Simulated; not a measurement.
## Run report: Ce, single-point calculation

System: Ce (2 atoms in the cell).
Method: DFT, PBE, PAW with the program's default frozen-core files, scalar-relativistic, no spin polarisation.

The structure derives from an entry of the Crystallography Open Database. Its volume is 0.76 times that of the source entry. It belongs to a series of runs on one base structure; here: volume scaled by 0.76, no spin polarisation, PAW files. Figures and captions count atoms from 1; the log counts them from 0 in places.

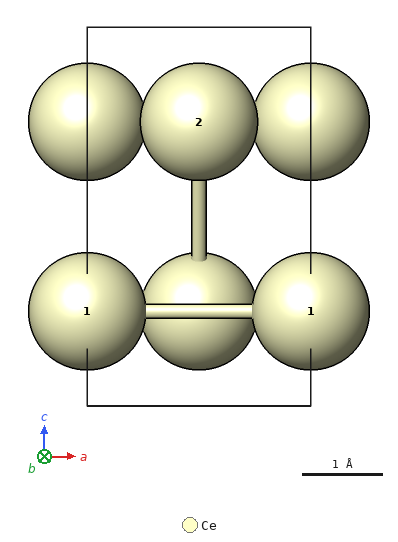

Figure 1. The structure as given in the input (ball-and-stick view of the cell 2 times as large as that of the calculation, set on its symmetry axes, along the b axis; atoms are numbered from 1 in the order of the input).

### Key numbers

| quantity | value |
| --- | --- |
| outcome | converged |
| space group (tolerance 0.01 Å) | Cmcm (63) |
| electrons treated | 24 |
| free energy | −13150.0541 eV |
| Fermi energy | 23.720 eV |
| pressure | 32.71 GPa |
| largest force (length of the vector) | 0.233 eV/Å |
| hardware | 1 thread of Arm Neoverse V1, 24 GiB of memory available, shared host |
| wall time | 14 s |
| peak memory | 0.43 GiB |

The f shell of Ce is treated without spin polarisation, U or localised f states, so volume, moduli and energies can differ much from those of the real material. The cell is under a pressure of 33 GPa at this level, so it is not at its equilibrium volume.

### Input
```yaml
crystal:
  lattice:
    - [1.4117620754, -2.7409356131, 0.0]
    - [1.4117620754, 2.7409356131, 0.0]
    - [0.0, 0.0, 4.787397445]
  atoms:
    - { symbol: Ce, position: [0.895, 0.105, 0.25] }
    - { symbol: Ce, position: [0.105, 0.895, 0.75] }
kpoints:
  mp_grid: { grid: [12, 12, 6] }
scf:
  occupations: { method: fermi_dirac, width: 0.05 }
hamiltonian:
  xc: pbe
  pseudopotentials: { kind: paw }
output:
  forces: true
  stress: true
  eigenvalues: true
  write_density: true
  write_potential: true
  elf: true
  volumetric_format: npy
```

Launched with:
```bash
dft run input.yaml --threads 1 --pin off --max-ram 3072MiB --backend cpu --events-out ev --progress --plain --runs-dir out
```

### What the program printed
```
band count auto-derived: 31 (N_el = 24.0; filled up to band 12; 16 by the electrons, moments and atoms)
Engine: dft, aarch64-unknown-linux-gnu
Pseudopotentials: kind: paw
Pseudopotential: Ce, paw, valence charge 12, recommended cutoff 420 eV (normal), Ce.paw
Functional definition: PBE
  parameter kappa = 0.804
  parameter beta = 0.06672455060314922
  exchange = pbe_x(kappa = kappa, mu = beta*pi^2/3)
  correlation = pbe_c(beta = beta)
Crystal: 2 atoms, lattice volume = 37.050 Å³
Basis set: ecut = 420 eV, 723 PW (Γ), exchange–correlation on 48×48×64 points (8 copies of the dense FFT grid, shifted against one another)
Bands: 31, of which v1, the nominal top of the filled ones, is band 12 counted from 1 (11 counted from 0)
Symmetry: 8 space group operations
Space group: Cmcm (ITA 63), of the structure as read, at distance tolerance 3.3e-5 Å
k-points: 172 of 864
Non-local potential: Ce, projectors of the file, l = 0: 3, l = 1: 2, l = 2: 2, l = 3: 3
PAW form: soft (Blöchl's): semilocal exchange-correlation on the pseudo side does not see the compensation charge
PAW one-centre angular grid: Ce, 590 points (default); XC on 64 Gauss nodes
Initial density: superposition of atomic densities (neutral atoms: chi_scale 0, normalization atom), corrected by the library's trained network
Initial wavefunctions: pseudopotential atomic-orbital guess
Functional: x = pbe(κ = 0.804, μ = 0.2195149727645171), c = pbe(β = 0.06672455060314922)
SCF iter   1: F=—  HF=-13150.272030 eV  |F-HF|=—  |Δ(HF+E_count)|=         —  Δρ=6.17e-2  dr2=1.11e0  ethr=1.77e-3  ⟨swp⟩=5.7  Hψ=27145  notcnv=0  defer=141
preconditioner: auto → none  [metal: Δε(μ)=0.004 eV  Ē_g=13.908 eV  σ=0.050 eV  W_gap=0.02  n_scr=8 (ndim 8)  ℏωp=27.3 eV  f_vac=0.007  D(μ)=3.15/eV (n_scr^D=34)  sad-step TF]
SCF iter   2: F=—  HF=-13150.176386 eV  |F-HF|=—  |Δ(HF+E_count)|=   9.56e-2  Δρ=4.48e-2  dr2=6.07e-1  ethr=1.77e-3  ⟨swp⟩=2.0  Hψ=8653  notcnv=0  defer=1060
SCF iter   3: F=—  HF=-13150.057856 eV  |F-HF|=—  |Δ(HF+E_count)|=   1.19e-1  Δρ=4.23e-3  dr2=7.91e-3  ethr=1.77e-3  ⟨swp⟩=4.1  Hψ=9935  notcnv=0  defer=1060
SCF iter   4: F=—  HF=-13150.054991 eV  |F-HF|=—  |Δ(HF+E_count)|=   2.87e-3  Δρ=2.23e-3  dr2=2.20e-3  ethr=3.30e-5  ⟨swp⟩=2.4  Hψ=9034  notcnv=0  defer=1089
SCF iter   5: F=—  HF=-13150.054110 eV  |F-HF|=—  |Δ(HF+E_count)|=   8.80e-4  Δρ=3.42e-4  dr2=3.50e-5  ethr=9.16e-6  ⟨swp⟩=2.0  Hψ=8094  notcnv=0  defer=1089
SCF iter   6: F=—  HF=-13150.054101 eV  |F-HF|=—  |Δ(HF+E_count)|=   9.64e-6  Δρ=6.65e-5  dr2=6.20e-7  ethr=1.46e-7  ⟨swp⟩=2.5  Hψ=7235  notcnv=0  defer=1089
SCF iter   7: F=-13150.054101 eV  HF=-13150.054101 eV  |F-HF|=3.61e-8  |Δ(HF+E_count)|=   3.36e-7  Δρ=1.50e-5  dr2=5.76e-8  ethr=4.17e-10  ⟨swp⟩=16.0  Hψ=42603  notcnv=0
SCF 1 converged in 7 iterations: F = -13150.054101 eV  dr2 = 5.76e-8
  Residual-converged pass: ⟨swp⟩=1.0  Hψ=6022  notcnv=0  max |occ|·‖R‖ = 7.0e-9 eV (tolerance 1.0e-8 eV)  dr2=5.76e-8  dr2_onsite=1.27e-8  max |Δocc| = 1.3e-10
  greatest PAW one-centre occupation: 0.975 electrons in one spin orbital (limit 2), on the Ce atom at site 1 (counted from 0), in its partial waves of l = 0
```

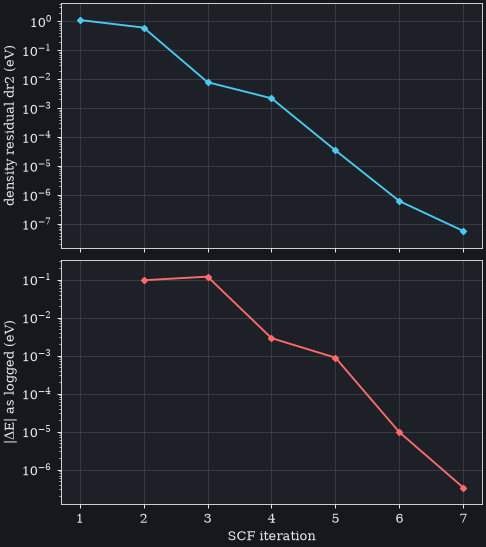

Figure 2. Convergence of the self-consistent field: density residual dr2 and size of the energy change against the SCF iteration. The residual falls at every step.

```
SCF converged after 7 iterations
Free energy (F): -13150.054101 eV
Harris-Foulkes:  -13150.054101 eV  (|F-HF|=3.61e-8)
Internal energy: -13150.025721 eV  (E = F + TS)
E sigma→0 (E₀):  -13150.039911 eV
Entropy (-TS):   -0.028380 eV (-14.190 meV/atom)
Fermi energy:    23.720446 eV
--- Per-component energies (eV) ---
  E_band       = 217.056295
  E_kinetic    = 770.235866
  E_local      = -307.820256  (includes V_loc(G=0)·N_el)
  E_nonlocal   = -76.809134
  E_hartree    = 136.751105
  E_xc         = -456.632927
  E_vxc        = -510.174535  (∫ρ·V_xc dr)
  E_paw        = -10960.216509  (= ΣΔE_a)
  E_vpaw       = 68.124539  (= ΣTr[D̂ρ^β])
  E_aug_tail   = 0.000000  (compensation charges beyond the density's cutoff)
  E_ewald      = -2255.533864
  E_smearing   = -0.028380  (= −TS)
  E_closure    = 0.000000  (closes the sum)
  Σ components = -13150.054101   (vs F -13150.054101, Δ=0.00e0)
--- Forces (eV/Å), atoms counted from 1 ---
  atom   1  Ce     0.00000000     0.23271204     0.00000000
  atom   2  Ce    -0.00000000    -0.23271204     0.00000000
  max |Σ_I F_I| component: 5.55e-17 eV/Å
--- Stress (GPa, compression-positive) ---
       26.715284       0.000000      -0.000000
        0.000000      29.646966       0.000000
       -0.000000       0.000000      41.769141
  P = ⅓ Tr σ = 32.7105 GPa (327.105 kbar)
--- Band table (eV; the first three rows and the last of 172) ---
  k-point 0: bands = ["-11.9896", "-10.0400", "2.6959", "7.8903", "9.1547", "9.3213", "9.7951", "10.0340", "21.3006", "22.5884", "23.3741", "23.4770", "23.5753", "23.8105", "24.2906", "24.8033", "24.8551", "24.8568", "25.0890", "25.2572", "25.2871", "25.3235", "25.3326", "25.9377", "25.9421", "26.3039", "27.1755", "27.5122", "28.0435", "28.6507", "30.5274"]
  k-point 1: bands = ["-11.8845", "-10.2066", "3.1053", "7.8673", "9.0894", "9.3529", "9.4992", "9.7633", "21.3363", "22.6279", "23.4109", "23.4906", "23.7077", "23.8195", "24.5727", "24.8171", "24.8187", "24.8329", "25.1834", "25.2020", "25.2777", "25.3151", "25.4620", "25.9413", "25.9432", "26.1450", "27.0523", "27.5454", "28.1720", "28.2452", "31.2749"]
  k-point 2: bands = ["-11.5833", "-10.6263", "4.2262", "7.3279", "8.7133", "8.9178", "9.4395", "9.6765", "21.5025", "22.3567", "23.3088", "23.4872", "23.8614", "23.9655", "24.7720", "24.7723", "24.8427", "25.0561", "25.2229", "25.2251", "25.4686", "25.6978", "25.7513", "25.9412", "25.9816", "26.0291", "26.8301", "27.2375", "27.4532", "29.6210", "31.1706"]
  k-point 171: bands = ["-10.2726", "-10.2726", "3.1753", "3.1753", "8.1192", "8.1192", "8.7499", "8.7499", "20.8118", "20.8118", "21.7075", "21.7075", "24.7773", "24.7773", "24.9195", "24.9195", "25.0921", "25.0921", "25.2376", "25.2376", "25.3111", "25.3111", "25.5479", "25.5479", "25.5583", "25.5583", "30.6265", "30.6265", "33.9579", "33.9579", "35.1300"]
```

### File rho_z.tsv
```
# z_ang	rho[e/angstrom^3]
# format = dft-planar-average/11
# lattice	1.411762075	-2.740935613	0.000000000
# lattice	1.411762075	2.740935613	0.000000000
# lattice	0.000000000	0.000000000	4.787397445
# sites	2
# site	58	1.411762075	-2.165339134	1.196849361
# site	58	1.411762075	2.165339134	3.590548084
0.000000	3.010405e-1
0.149606	3.288351e-1
0.299212	4.150152e-1
0.448819	5.585410e-1
0.598425	7.306018e-1
0.748031	8.632940e-1
0.897637	8.935059e-1
1.047243	8.404134e-1
1.196849	8.028808e-1
1.346456	8.404134e-1
1.496062	8.935059e-1
1.645668	8.632940e-1
1.795274	7.306018e-1
1.944880	5.585410e-1
2.094486	4.150152e-1
2.244093	3.288351e-1
2.393699	3.010405e-1
2.543305	3.288351e-1
2.692911	4.150152e-1
2.842517	5.585410e-1
2.992123	7.306018e-1
3.141730	8.632940e-1
3.291336	8.935059e-1
3.440942	8.404134e-1
3.590548	8.028808e-1
3.740154	8.404134e-1
3.889760	8.935059e-1
4.039367	8.632940e-1
4.188973	7.306018e-1
4.338579	5.585410e-1
4.488185	4.150152e-1
4.637791	3.288351e-1
```

### File v_z.tsv
```
# z_ang	v_es[eV]	v_tot[eV]
# format = dft-planar-average/11
# xc	pbe
# density_cutoff_ev	1680
# datasets	Ce=:simpson_from_first_knot:soft
# lattice	1.411762075	-2.740935613	0.000000000
# lattice	1.411762075	2.740935613	0.000000000
# lattice	0.000000000	0.000000000	4.787397445
# sites	2
# site	58	1.411762075	-2.165339134	1.196849361
# site	58	1.411762075	2.165339134	3.590548084
0.000000	1.973096e1	9.186555e0
0.149606	1.895846e1	8.173315e0
0.299212	1.682695e1	5.376425e0
0.448819	1.377900e1	1.343610e0
0.598425	1.030941e1	-3.222840e0
0.748031	6.874203e0	-7.631132e0
0.897637	3.944311e0	-1.128322e1
1.047243	1.971713e0	-1.368104e1
1.196849	1.276555e0	-1.451568e1
1.346456	1.971713e0	-1.368104e1
1.496062	3.944311e0	-1.128322e1
1.645668	6.874203e0	-7.631132e0
1.795274	1.030941e1	-3.222840e0
1.944880	1.377900e1	1.343610e0
2.094486	1.682695e1	5.376425e0
2.244093	1.895846e1	8.173315e0
2.393699	1.973096e1	9.186555e0
2.543305	1.895846e1	8.173315e0
2.692911	1.682695e1	5.376425e0
2.842517	1.377900e1	1.343610e0
2.992123	1.030941e1	-3.222840e0
3.141730	6.874203e0	-7.631132e0
3.291336	3.944311e0	-1.128322e1
3.440942	1.971713e0	-1.368104e1
3.590548	1.276555e0	-1.451568e1
3.740154	1.971713e0	-1.368104e1
3.889760	3.944311e0	-1.128322e1
4.039367	6.874203e0	-7.631132e0
4.188973	1.030941e1	-3.222840e0
4.338579	1.377900e1	1.343610e0
4.488185	1.682695e1	5.376425e0
4.637791	1.895846e1	8.173315e0
```

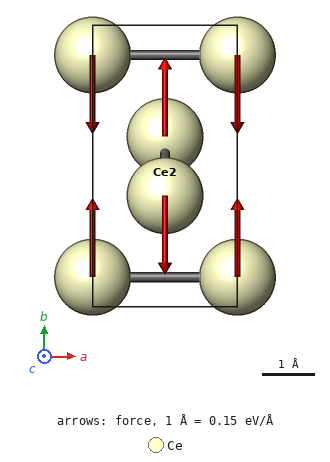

Figure 3. Forces on the atoms as red arrows (ball-and-stick view of the cell 2 times as large as that of the calculation, set on its symmetry axes, along the c axis; atoms are numbered from 1 in the order of the input). The largest act on Ce1, Ce2 (0.23 eV/Å). The geometry is not a stationary point of this energy.

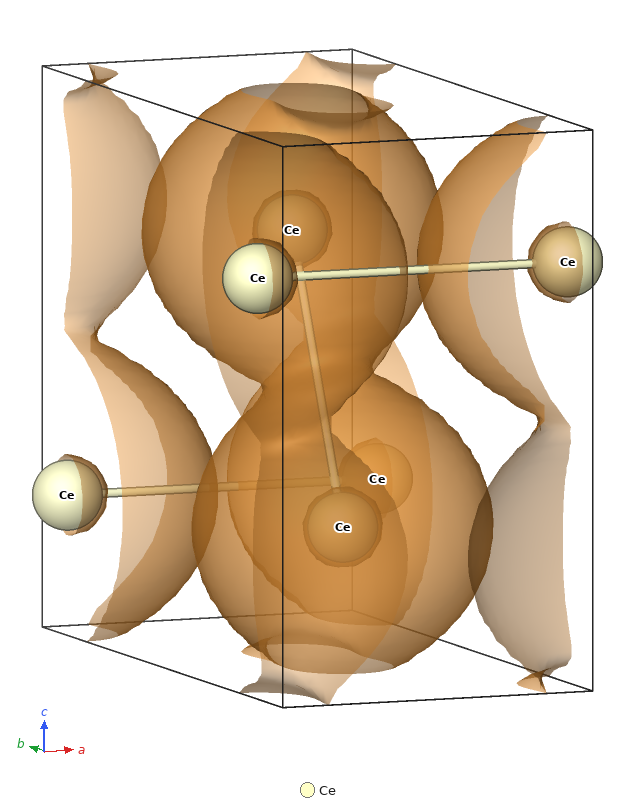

Figure 4. Isosurface of the valence electron density at 0.4 e/Å³ (orange), seen slightly off an axis. Sticks mark near contacts. The outline is the cell set on symmetry axes. At this value the density is joined into chains; it holds about 80 % of the electrons treated as valence (semicore included). It is pinched off along the Ce–Ce (2.82 Å) contacts. On the grid the lowest density along these lines, outside the cores, is 0.51 e/Å³ (Ce–Ce, 2.66 Å) and 0.34 e/Å³ (Ce–Ce, 2.82 Å). The fields are those of the smooth PAW valence density.

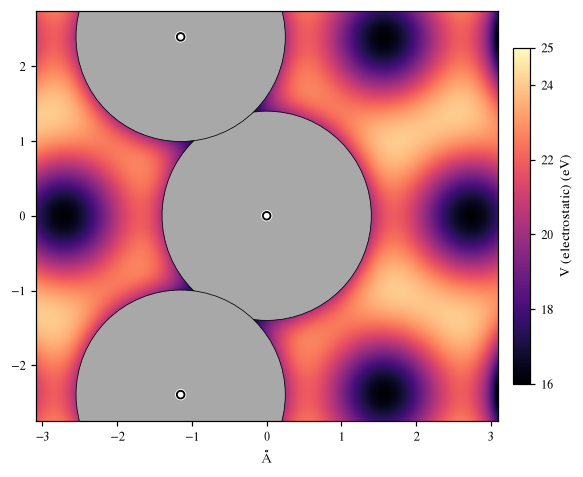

Figure 5. Electrostatic potential energy of an electron on the (100) plane of the conventional cell. Circles mark the nuclei in the plane (Ce). Grey discs, where drawn, cover atomic cores. The section cuts through Ce sites. Outside the cores the potential energy rises away from the atoms and is highest about 2.0 Å from the nearest atoms; outside the discs it spans about 8 eV, and its zero is arbitrary.
